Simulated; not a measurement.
Below: the site moment of FePt3 (Isoferroplatinum), space group Pm-3m.

Method: PBE; plane-wave spin-polarised DFT, collinear, default PAW files, self-consistent single point. Run with cutoff 420 eV, 12×12×6 k-mesh, Fermi-Dirac occupations, smearing width 0.05 eV, search for lower states off, initial order antiferro q=(0,0,1/2) +-, supercell matrix ([1, 0, 0], [0, 1, 0], [0, 0, 2]), start orbitals atoms, starting moments 2.8 -2.8 0 0 0 0 0 0 μB. Functional: PBE. The state is antiferromagnetic and need not be the lowest. The cell is a database entry; whether it is the phase that this substance takes at low temperature was not checked, so the results belong to this structure alone. The program's own search for lower states was off in the run that this rests on.

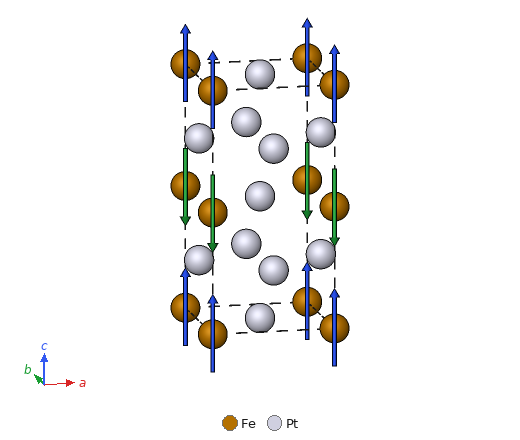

Site moment as arrows, the longest 3.29 μB. Up and down stand for the sign. Arrows give size and sign along the axis of quantisation, drawn up and down the page. The two directions have two colours. Some periodic images of atoms are drawn too.

Q: Read off the main features.

Of the site moment by atom, the largest in size is 3.29 μB, on Fe1. Opposed moments of equal size cancel, so the cell has no net moment. Symmetry leaves 3 kinds of site among the 8 atoms, and equivalent atoms carry values of equal size.

Site moment by atom:

```tsv
atom	site moment (μB)
Fe1	3.29
Fe2	-3.29
Pt3	0.00
Pt4	0.00
Pt5	0.00
Pt6	0.00
Pt7	0.15
Pt8	-0.15
```

The run (SCF, PBE, spin-polarised, FePt3, 8 atoms, k-mesh 12×12×6, cutoff 420 eV) took 64 s on 2 threads of Arm Neoverse V2, shared host.

[Logs and program files are shortened in this print: banners, set-up blocks, solver, clock and traceback lines can be left out without a mark of their own.]

[Logs are printed without paths, hosts, clocks, repeated set-up lines and the standing remarks that a program may print on its own settings, such as how far it seeks lower states.]

[Hosts, paths, dates, database ids (printed as entryN), source tags and the programs' standing remarks are cut or masked in the printed files.]

[Where a cell is said to come from a database of computed structures, the database is the Materials Project.]
